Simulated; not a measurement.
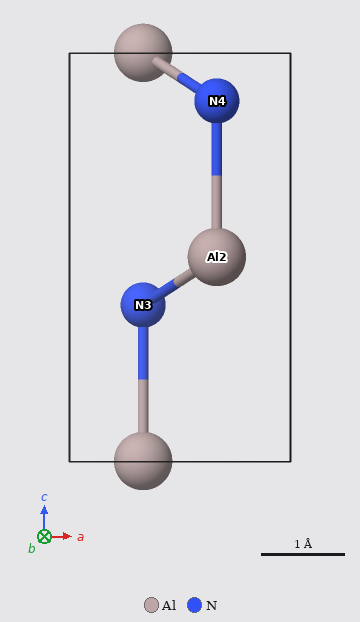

*The input geometry (ball-and-stick view of the cell of the calculation, along the b axis; atoms are numbered from 1 in the order of the input).*

Near neighbours in the crystal (not all of them lie inside the picture): Al has 4 N at 1.88 to 1.89 Å; N has 4 Al at 1.88 to 1.89 Å.

Geometry relaxation, with input and output: AlN (part 1 of 2)

- system: AlN (4 atoms in the cell)
- method: DFT PBE, scalar-relativistic, plane waves, PAW, no spin polarisation

The structure derives from an entry of the Crystallography Open Database. It belongs to a series of runs on one base structure; here: relaxed at 15 GPa. Figures and captions count atoms from 1; the log counts them from 0 in places.

## What the program printed
```
Engine: dft, x86_64-unknown-linux-gnu
Pseudopotentials: kind: paw
Pseudopotential: Al, paw, valence charge 3, recommended cutoff 420 eV (normal), Al.paw
Pseudopotential: N, paw, valence charge 5, recommended cutoff 420 eV (normal), N.paw
Functional definition: PBE
  parameter kappa = 0.804
  parameter beta = 0.06672455060314922
  exchange = pbe_x(kappa = kappa, mu = beta*pi^2/3)
  correlation = pbe_c(beta = beta)
Crystal: 4 atoms, lattice volume = 40.972 Å³
Basis set: ecut = 420 eV, 785 PW (Γ), exchange–correlation on 48×48×72 points (8 copies of the dense FFT grid, shifted against one another)
Bands: 12, of which v1, the nominal top of the filled ones, is band 8 counted from 1 (7 counted from 0)
Symmetry: 12 space group operations
Space group: P63mc (ITA 186), of the structure as read, at distance tolerance 3.4e-5 Å
k-points: 76 of 864 (time reversal used)
Non-local potential: Al, projectors of the file, l = 0: 2, l = 1: 2, l = 2: 1
Non-local potential: N, projectors of the file, l = 0: 2, l = 1: 2, l = 2: 1
PAW form: soft (Blöchl's): semilocal exchange-correlation on the pseudo side does not see the compensation charge
PAW one-centre angular grid: Al, 110 points (default); XC on 64 Gauss nodes
PAW one-centre angular grid: N, 110 points (default); XC on 64 Gauss nodes
Initial density: superposition of atomic densities (neutral atoms: chi_scale 0, normalization atom), corrected by the library's trained network
Initial wavefunctions: pseudopotential atomic-orbital guess
Functional: x = pbe(κ = 0.804, μ = 0.2195149727645171), c = pbe(β = 0.06672455060314922)
SCF iter   1: F=—  HF=-1848.468771 eV  |F-HF|=—  |Δ(HF+E_count)|=         —  Δρ=8.79e-4  dr2=1.74e-4  ethr=1.77e-3  ⟨swp⟩=4.9  Hψ=5059  notcnv=0  defer=137
preconditioner: auto → none  [insulator: Δε(μ)=4.349 eV  Ē_g=13.284 eV  n_scr=2 (ndim 8)  ℏωp=23.2 eV  f_vac=0.000  ε∞_Penn≈4.1]
SCF iter   2: F=—  HF=-1848.469047 eV  |F-HF|=—  |Δ(HF+E_count)|=   2.76e-4  Δρ=4.54e-4  dr2=2.75e-5  ethr=1.09e-6  ⟨swp⟩=2.3  Hψ=2270  notcnv=0  defer=152
SCF iter   3: F=—  HF=-1848.468988 eV  |F-HF|=—  |Δ(HF+E_count)|=   5.93e-5  Δρ=2.04e-4  dr2=6.28e-6  ethr=1.72e-7  ⟨swp⟩=2.0  Hψ=1362  notcnv=0  defer=53
iter 4 did not close the SCF: its close was put off for the readings that it lacked (scf_convergence_deferred on its scf_iter line)
SCF iter   4: F=-1848.469007 eV  HF=-1848.469007 eV  |F-HF|=5.11e-8  |Δ(HF+E_count)|=   1.96e-5  Δρ=1.38e-5  dr2=3.51e-8  ethr=3.93e-8  ⟨swp⟩=2.0  Hψ=1508  notcnv=0  defer=152
iter 5 did not close the SCF: its close was put off for the readings that it lacked (scf_convergence_deferred on its scf_iter line)
SCF iter   5: F=-1848.469007 eV  HF=-1848.469007 eV  |F-HF|=3.57e-9  |Δ(HF+E_count)|=   5.49e-8  Δρ=3.47e-6  dr2=2.03e-9  ethr=2.19e-10  ⟨swp⟩=2.7  Hψ=1608  notcnv=0  defer=152
SCF iter   6: F=-1848.469007 eV  HF=-1848.469007 eV  |F-HF|=3.41e-11  |Δ(HF+E_count)|=   3.96e-9  Δρ=4.00e-7  dr2=2.98e-11  ethr=1.27e-11  ⟨swp⟩=7.1  Hψ=6736  notcnv=0
SCF 1 converged in 6 iterations: F = -1848.469007 eV  dr2 = 2.98e-11
  greatest PAW one-centre occupation: 0.789 electrons in one spin orbital (limit 2), on the N atom at site 3 (counted from 0), in its partial waves of l = 0
relax step   1: F+E_penalty+E_count = -1848.46900721 eV  Δ(F+E_penalty+E_count) = +0.000e0 eV  max|allowed force component| = 8.349e-5 eV/Å  Δτ_max = 0.0000 Å  P = +7.999 GPa  Ω = 40.972 Å³  (6 SCF iters, dr2 threshold 1.00e-7 eV, accepted)
Crystal: 4 atoms, lattice volume = 40.301 Å³
Initial density: handed on by an earlier stage of this run
Initial wavefunctions: those handed on with the density
iter 1 solved again at ethr=4.31e-5 eV; its pass at ethr=3.10e-3 eV (dr2=6.90e-3 eV) is discarded
SCF iter   1: F=—  HF=-1848.431881 eV  |F-HF|=—  |Δ(HF+E_count)|=         —  Δρ=3.97e-3  dr2=7.11e-3  ethr=4.31e-5  ⟨swp⟩=1.0  Hψ=5002  notcnv=0  defer=149
preconditioner: auto → none  [insulator: Δε(μ)=4.520 eV  Ē_g=13.440 eV  n_scr=2 (ndim 8)  ℏωp=23.4 eV  f_vac=0.000  ε∞_Penn≈4.0]
SCF iter   2: F=—  HF=-1848.429967 eV  |F-HF|=—  |Δ(HF+E_count)|=   1.91e-3  Δρ=1.69e-3  dr2=7.55e-4  ethr=4.31e-5  ⟨swp⟩=2.0  Hψ=1607  notcnv=0  defer=151
SCF iter   3: F=—  HF=-1848.429724 eV  |F-HF|=—  |Δ(HF+E_count)|=   2.44e-4  Δρ=3.61e-4  dr2=3.68e-5  ethr=4.72e-6  ⟨swp⟩=2.1  Hψ=1533  notcnv=0  defer=150
SCF iter   4: F=—  HF=-1848.429614 eV  |F-HF|=—  |Δ(HF+E_count)|=   1.10e-4  Δρ=3.65e-5  dr2=2.60e-7  ethr=2.50e-9  ⟨swp⟩=8.1  Hψ=7527  notcnv=0
SCF iter   5: F=-1848.429614 eV  HF=-1848.429614 eV  |F-HF|=3.89e-10  |Δ(HF+E_count)|=   1.96e-7  Δρ=3.06e-6  dr2=3.10e-9  ethr=1.62e-9  ⟨swp⟩=6.1  Hψ=6108  notcnv=0
SCF 2 converged in 5 iterations: F = -1848.429614 eV  dr2 = 3.10e-9
  greatest PAW one-centre occupation: 0.790 electrons in one spin orbital (limit 2), on the N atom at site 3 (counted from 0), in its partial waves of l = 0
relax step   2: F+E_penalty+E_count = -1848.42961388 eV  Δ(F+E_penalty+E_count) = +3.939e-2 eV  max|allowed force component| = 6.755e-3 eV/Å  Δτ_max = 0.0007 Å  P = +11.884 GPa  Ω = 40.301 Å³  energy of the carried Pulay correction = +2.130e-3 eV  (5 SCF iters, dr2 threshold 4.00e-7 eV, accepted)
Crystal: 4 atoms, lattice volume = 39.779 Å³
Basis set: ecut = 420 eV, 773 PW (Γ), exchange–correlation on 48×48×72 points (8 copies of the dense FFT grid, shifted against one another)
iter 1 solved again at ethr=2.75e-5 eV; its pass at ethr=3.10e-3 eV (dr2=4.40e-3 eV) is discarded
SCF iter   1: F=—  HF=-1848.388798 eV  |F-HF|=—  |Δ(HF+E_count)|=         —  Δρ=3.20e-3  dr2=4.53e-3  ethr=2.75e-5  ⟨swp⟩=1.1  Hψ=4990  notcnv=0  defer=150
preconditioner: auto → none  [insulator: Δε(μ)=4.625 eV  Ē_g=13.538 eV  n_scr=2 (ndim 8)  ℏωp=23.6 eV  f_vac=0.000  ε∞_Penn≈4.0]
SCF iter   2: F=—  HF=-1848.387565 eV  |F-HF|=—  |Δ(HF+E_count)|=   1.23e-3  Δρ=1.34e-3  dr2=4.57e-4  ethr=2.75e-5  ⟨swp⟩=2.1  Hψ=1609  notcnv=0  defer=151
SCF iter   3: F=—  HF=-1848.387416 eV  |F-HF|=—  |Δ(HF+E_count)|=   1.49e-4  Δρ=2.89e-4  dr2=2.29e-5  ethr=2.86e-6  ⟨swp⟩=2.1  Hψ=1522  notcnv=0  defer=147
SCF iter   4: F=—  HF=-1848.387319 eV  |F-HF|=—  |Δ(HF+E_count)|=   9.65e-5  Δρ=3.02e-5  dr2=1.76e-7  ethr=2.50e-9  ⟨swp⟩=8.1  Hψ=7323  notcnv=0
SCF iter   5: F=-1848.387319 eV  HF=-1848.387319 eV  |F-HF|=6.44e-10  |Δ(HF+E_count)|=   1.25e-7  Δρ=3.23e-6  dr2=3.41e-9  ethr=1.10e-9  ⟨swp⟩=5.4  Hψ=5507  notcnv=0
SCF 3 converged in 5 iterations: F = -1848.387319 eV  dr2 = 3.41e-9
  greatest PAW one-centre occupation: 0.791 electrons in one spin orbital (limit 2), on the N atom at site 3 (counted from 0), in its partial waves of l = 0
relax step   3: F+E_penalty+E_count = -1848.38731929 eV  Δ(F+E_penalty+E_count) = +4.229e-2 eV  max|allowed force component| = 7.300e-3 eV/Å  Δτ_max = 0.0007 Å  P = +15.117 GPa  Ω = 39.779 Å³  energy of the carried Pulay correction = +3.815e-3 eV  (5 SCF iters, dr2 threshold 4.00e-7 eV, accepted)
Crystal: 4 atoms, lattice volume = 39.796 Å³
iter 1 solved again at ethr=5.71e-8 eV; its pass at ethr=3.10e-3 eV (dr2=9.13e-6 eV) is discarded
SCF iter   1: F=—  HF=-1848.388972 eV  |F-HF|=—  |Δ(HF+E_count)|=         —  Δρ=1.48e-4  dr2=9.60e-6  ethr=5.71e-8  ⟨swp⟩=2.4  Hψ=5252  notcnv=0
preconditioner: auto → none  [insulator: Δε(μ)=4.594 eV  Ē_g=13.515 eV  n_scr=2 (ndim 8)  ℏωp=23.5 eV  f_vac=0.000  ε∞_Penn≈4.0]
SCF iter   2: F=—  HF=-1848.388879 eV  |F-HF|=—  |Δ(HF+E_count)|=   9.34e-5  Δρ=6.31e-5  dr2=1.13e-6  ethr=5.71e-8  ⟨swp⟩=2.0  Hψ=1478  notcnv=0
SCF iter   3: F=—  HF=-1848.388879 eV  |F-HF|=—  |Δ(HF+E_count)|=   2.49e-7  Δρ=2.34e-5  dr2=1.69e-7  ethr=7.06e-9  ⟨swp⟩=2.1  Hψ=1357  notcnv=0
SCF iter   4: F=-1848.388879 eV  HF=-1848.388879 eV  |F-HF|=2.70e-9  |Δ(HF+E_count)|=   5.23e-9  Δρ=8.38e-6  dr2=2.31e-8  ethr=3.16e-10  ⟨swp⟩=8.2  Hψ=5909  notcnv=0
SCF 4 converged in 4 iterations: F = -1848.388879 eV  dr2 = 2.31e-8
relax step   4: F+E_penalty+E_count = -1848.38887858 eV  Δ(F+E_penalty+E_count) = -1.559e-3 eV  max|allowed force component| = 2.948e-3 eV/Å  Δτ_max = 0.0007 Å  P = +14.995 GPa  Ω = 39.796 Å³  energy of the carried Pulay correction = +3.758e-3 eV  (4 SCF iters, dr2 threshold 5.06e-8 eV, accepted)
Crystal: 4 atoms, lattice volume = 39.797 Å³
iter 1 solved again at ethr=3.82e-9 eV; its pass at ethr=3.10e-3 eV (dr2=6.11e-7 eV) is discarded
SCF iter   1: F=—  HF=-1848.389028 eV  |F-HF|=—  |Δ(HF+E_count)|=         —  Δρ=4.87e-5  dr2=8.03e-7  ethr=3.82e-9  ⟨swp⟩=2.3  Hψ=5374  notcnv=0
preconditioner: auto → none  [insulator: Δε(μ)=4.597 eV  Ē_g=13.515 eV  n_scr=2 (ndim 8)  ℏωp=23.5 eV  f_vac=0.000  ε∞_Penn≈4.0]
SCF iter   2: F=—  HF=-1848.388937 eV  |F-HF|=—  |Δ(HF+E_count)|=   9.04e-5  Δρ=2.10e-5  dr2=1.35e-7  ethr=3.82e-9  ⟨swp⟩=2.0  Hψ=1496  notcnv=0
SCF iter   3: F=—  HF=-1848.388937 eV  |F-HF|=—  |Δ(HF+E_count)|=   1.92e-8  Δρ=7.56e-6  dr2=1.96e-8  ethr=8.46e-10  ⟨swp⟩=2.9  Hψ=1618  notcnv=0
SCF iter   4: F=-1848.388937 eV  HF=-1848.388937 eV  |F-HF|=9.21e-11  |Δ(HF+E_count)|=   4.64e-9  Δρ=1.89e-6  dr2=7.81e-10  ethr=3.24e-11  ⟨swp⟩=8.0  Hψ=5861  notcnv=0
SCF 5 converged in 4 iterations: F = -1848.388937 eV  dr2 = 7.81e-10
relax step   5: F+E_penalty+E_count = -1848.38893709 eV  Δ(F+E_penalty+E_count) = -5.851e-5 eV  max|allowed force component| = 1.195e-3 eV/Å  Δτ_max = 0.0003 Å  P = +14.999 GPa  Ω = 39.797 Å³  energy of the carried Pulay correction = +3.757e-3 eV  (4 SCF iters, dr2 threshold 5.18e-9 eV, accepted)
iter 1 solved again at ethr=3.69e-10 eV; its pass at ethr=3.10e-3 eV (dr2=5.90e-8 eV) is discarded
SCF iter   1: F=—  HF=-1848.388984 eV  |F-HF|=—  |Δ(HF+E_count)|=         —  Δρ=1.65e-5  dr2=8.20e-8  ethr=3.69e-10  ⟨swp⟩=2.2  Hψ=5314  notcnv=0
preconditioner: auto → none  [insulator: Δε(μ)=4.598 eV  Ē_g=13.515 eV  n_scr=2 (ndim 8)  ℏωp=23.5 eV  f_vac=0.000  ε∞_Penn≈4.0]
SCF iter   2: F=—  HF=-1848.388894 eV  |F-HF|=—  |Δ(HF+E_count)|=   9.01e-5  Δρ=4.35e-6  dr2=2.78e-9  ethr=3.69e-10  ⟨swp⟩=2.0  Hψ=1522  notcnv=0
SCF iter   3: F=-1848.388894 eV  HF=-1848.388894 eV  |F-HF|=1.23e-10  |Δ(HF+E_count)|=  2.48e-10  Δρ=2.01e-6  dr2=5.42e-10  ethr=6.98e-12  ⟨swp⟩=7.1  Hψ=5380  notcnv=0
SCF 6 converged in 3 iterations: F = -1848.388894 eV  dr2 = 5.42e-10
relax step   6: F+E_penalty+E_count = -1848.38889366 eV  Δ(F+E_penalty+E_count) = +4.343e-5 eV  max|allowed force component| = 6.567e-5 eV/Å  Δτ_max = 0.0000 Å  P = +15.002 GPa  Ω = 39.796 Å³  energy of the carried Pulay correction = +3.759e-3 eV  (3 SCF iters, dr2 threshold 1.12e-9 eV, accepted)
Initial wavefunctions: pseudopotential atomic-orbital guess (no wavefunctions were taken with the density)
iter 1 solved again at ethr=7.33e-9 eV; its pass at ethr=3.10e-3 eV (dr2=1.17e-6 eV) is discarded
SCF iter   1: F=—  HF=-1848.385759 eV  |F-HF|=—  |Δ(HF+E_count)|=         —  Δρ=1.56e-4  dr2=1.40e-6  ethr=7.33e-9  ⟨swp⟩=3.2  Hψ=7821  notcnv=0  defer=152
SCF iter   2: F=—  HF=-1848.385671 eV  |F-HF|=—  |Δ(HF+E_count)|=   8.83e-5  Δρ=7.66e-5  dr2=4.05e-7  ethr=7.33e-9  ⟨swp⟩=2.0  Hψ=1520  notcnv=0  defer=152
SCF iter   3: F=—  HF=-1848.385672 eV  |F-HF|=—  |Δ(HF+E_count)|=   9.53e-7  Δρ=3.07e-5  dr2=6.67e-8  ethr=2.53e-9  ⟨swp⟩=2.0  Hψ=1356  notcnv=0  defer=152
SCF iter   4: F=—  HF=-1848.385672 eV  |F-HF|=—  |Δ(HF+E_count)|=   1.69e-7  Δρ=2.20e-6  dr2=6.51e-10  ethr=4.17e-10  ⟨swp⟩=2.0  Hψ=1520  notcnv=0  defer=152
SCF iter   5: F=—  HF=-1848.385672 eV  |F-HF|=—  |Δ(HF+E_count)|=  7.02e-10  Δρ=6.74e-7  dr2=4.46e-11  ethr=4.07e-12  ⟨swp⟩=2.3  Hψ=1538  notcnv=0  defer=152
SCF iter   6: F=-1848.385672 eV  HF=-1848.385672 eV  |F-HF|=9.09e-13  |Δ(HF+E_count)|=  9.30e-11  Δρ=6.28e-8  dr2=4.76e-13  ethr=1.00e-12  ⟨swp⟩=8.4  Hψ=6071  notcnv=0
SCF 7 converged in 6 iterations: F = -1848.385672 eV  dr2 = 4.76e-13
relax step   7: F+E_penalty+E_count = -1848.38567229 eV  Δ(F+E_penalty+E_count) = +3.221e-3 eV  max|allowed force component| = 3.706e-5 eV/Å  Δτ_max = 0.0000 Å  P = +14.847 GPa  Ω = 39.796 Å³  stress off target by 1.61e-1 GPa  SCF on the basis re-selected at this cell (its energy is not comparable with the rows above)  (6 SCF iters)
basis re-selected at this cell: Δ(F+E_penalty+E_count) = +3.221e-3 eV, ΔP = -0.154 GPa vs the last step (what re-selecting the basis moved, of the pressure what is left beyond the Pulay correction that the steps carried, after the strain that the cell walked since its last selection, with what the two solves' SCF thresholds leave and, on support functions, any second-order correction that the steps lacked; it is no measure of the basis error at this ecutwfc). This SCF's stress stands 1.61e-1 GPa from its target on what of the cell is left free (relax.cell.stress_tol is 2.00e-2 GPa) and its largest allowed force component is 3.71e-5 eV/Å (relax.f_tol is 1.00e-3 eV/Å): not within both, so this SCF does not close the relaxation
Crystal: 4 atoms, lattice volume = 39.772 Å³
iter 1 solved again at ethr=5.92e-8 eV; its pass at ethr=3.10e-3 eV (dr2=9.47e-6 eV) is discarded
SCF iter   1: F=—  HF=-1848.383611 eV  |F-HF|=—  |Δ(HF+E_count)|=         —  Δρ=1.48e-4  dr2=9.71e-6  ethr=5.92e-8  ⟨swp⟩=1.0  Hψ=4848  notcnv=0
preconditioner: auto → none  [insulator: Δε(μ)=4.603 eV  Ē_g=13.521 eV  n_scr=2 (ndim 8)  ℏωp=23.6 eV  f_vac=0.000  ε∞_Penn≈4.0]
SCF iter   2: F=—  HF=-1848.383517 eV  |F-HF|=—  |Δ(HF+E_count)|=   9.33e-5  Δρ=5.94e-5  dr2=9.01e-7  ethr=5.92e-8  ⟨swp⟩=2.1  Hψ=1461  notcnv=0
SCF iter   3: F=-1848.383517 eV  HF=-1848.383517 eV  |F-HF|=1.66e-8  |Δ(HF+E_count)|=   2.96e-7  Δρ=1.32e-5  dr2=4.77e-8  ethr=4.05e-10  ⟨swp⟩=6.8  Hψ=6580  notcnv=0
SCF 8 converged in 3 iterations: F = -1848.383517 eV  dr2 = 4.77e-8
relax step   8: F+E_penalty+E_count = -1848.38351718 eV  Δ(F+E_penalty+E_count) = +2.155e-3 eV  max|allowed force component| = 1.656e-5 eV/Å  Δτ_max = 0.0001 Å  P = +14.997 GPa  Ω = 39.772 Å³  energy of the carried Pulay correction = +7.651e-5 eV  (3 SCF iters, dr2 threshold 6.48e-8 eV, accepted)
iter 1 solved again at ethr=3.26e-9 eV; its pass at ethr=3.10e-3 eV (dr2=5.21e-7 eV) is discarded
SCF iter   1: F=—  HF=-1848.383533 eV  |F-HF|=—  |Δ(HF+E_count)|=         —  Δρ=1.70e-5  dr2=6.50e-8  ethr=3.26e-9  ⟨swp⟩=3.1  Hψ=7869  notcnv=0  defer=152
preconditioner: auto → none  [insulator: Δε(μ)=4.602 eV  Ē_g=13.520 eV  n_scr=2 (ndim 8)  ℏωp=23.6 eV  f_vac=0.000  ε∞_Penn≈4.0]
SCF iter   2: F=—  HF=-1848.383443 eV  |F-HF|=—  |Δ(HF+E_count)|=   9.07e-5  Δρ=8.26e-6  dr2=1.71e-8  ethr=4.06e-10  ⟨swp⟩=2.0  Hψ=1520  notcnv=0  defer=152
SCF iter   3: F=—  HF=-1848.383443 eV  |F-HF|=—  |Δ(HF+E_count)|=  8.66e-11  Δρ=3.80e-6  dr2=3.23e-9  ethr=1.07e-10  ⟨swp⟩=2.0  Hψ=1372  notcnv=0  defer=152
SCF iter   4: F=—  HF=-1848.383443 eV  |F-HF|=—  |Δ(HF+E_count)|=  4.96e-10  Δρ=1.17e-6  dr2=5.92e-10  ethr=2.02e-11  ⟨swp⟩=2.1  Hψ=1452  notcnv=0  defer=152
SCF iter   5: F=—  HF=-1848.383443 eV  |F-HF|=—  |Δ(HF+E_count)|=  1.29e-10  Δρ=4.21e-7  dr2=4.75e-11  ethr=3.70e-12  ⟨swp⟩=2.1  Hψ=1396  notcnv=0  defer=152
SCF iter   6: F=-1848.383443 eV  HF=-1848.383443 eV  |F-HF|=1.14e-12  |Δ(HF+E_count)|=  2.50e-12  Δρ=1.29e-7  dr2=3.35e-12  ethr=1.00e-12  ⟨swp⟩=7.4  Hψ=6409  notcnv=0
SCF 9 converged in 6 iterations: F = -1848.383443 eV  dr2 = 3.35e-12
relax step   9: F+E_penalty+E_count = -1848.38344253 eV  Δ(F+E_penalty+E_count) = +7.465e-5 eV  max|allowed force component| = 5.504e-6 eV/Å  Δτ_max = 0.0000 Å  P = +14.996 GPa  Ω = 39.772 Å³  stress off target by 5.60e-3 GPa  SCF on the basis re-selected at this cell (its energy is not comparable with the rows above)  (6 SCF iters)
```

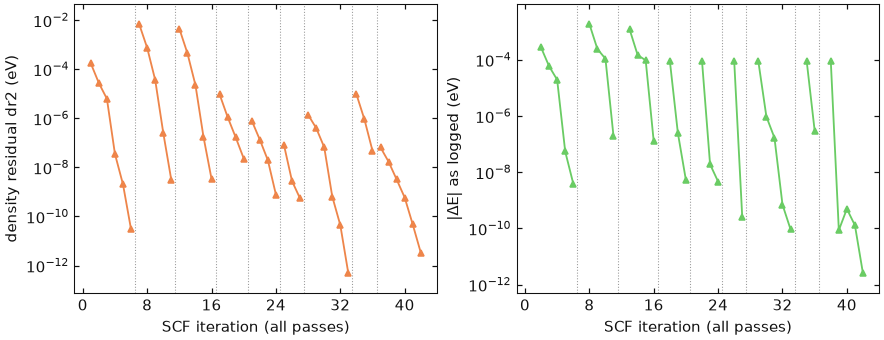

*Convergence of the self-consistent field: density residual dr2 and size of the energy change against the SCF iteration. The dotted lines part the SCF passes of the relaxation: geometry steps, rejected trials and re-solves on a re-selected basis.*

The 9 passes take 3 to 6 iterations each, 42 in all.

Run time: the PBE cell relaxation behind this (4 atoms in its input) took 37 s of wall time on one thread of Intel Xeon Platinum 8259CL (Skylake/Cascade Lake), with a peak memory of 0.41 GiB. Command: `dft run input.yaml --threads 1 --pin off --max-ram 3072MiB --backend cpu --events-out ev --progress --plain --runs-dir out`. The host was shared, so the time is rough. The program was a development build.
